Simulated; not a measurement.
# Ba₂YFe₃O₈: which moments are parallel?

Ba₂YFe₃O₈ in the tetragonal space group P4/mmm. Collinear spins, PBEsol+U. Red arrows stand for moments up, blue ones for moments down; the arrows' direction in space is only a way to draw them. Other atoms are drawn small. Thin lines mark a cell that repeats in the calculation.

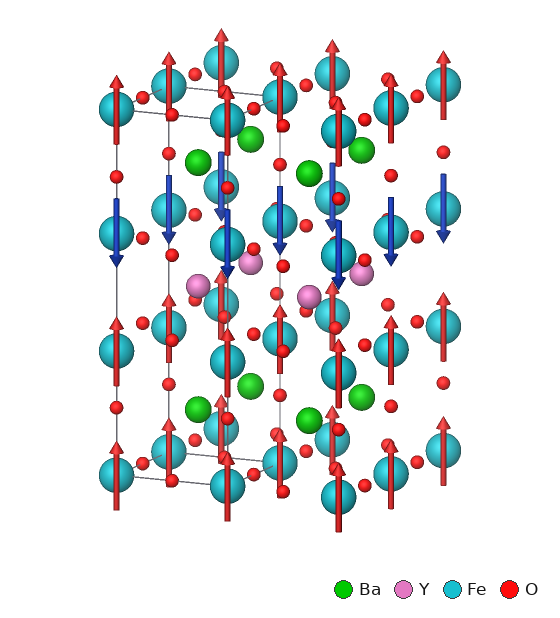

The Fe atoms carry 3.70 to 3.86 μB each, as the program attributes them to the atoms. Weaker moments, up to 0.27 μB on O, have no arrow. The moments don't cancel: 4.89 μB remain in this cell. Whether this order is the lowest in energy takes runs of other orders to tell.

The run (SCF, PBEsol+U, spin-polarised, Ba2YFe3O8, 14 atoms, k-mesh 8×8×4, cutoff 420 eV) took 2.4 min on 8 threads of Arm Neoverse N1, shared host.
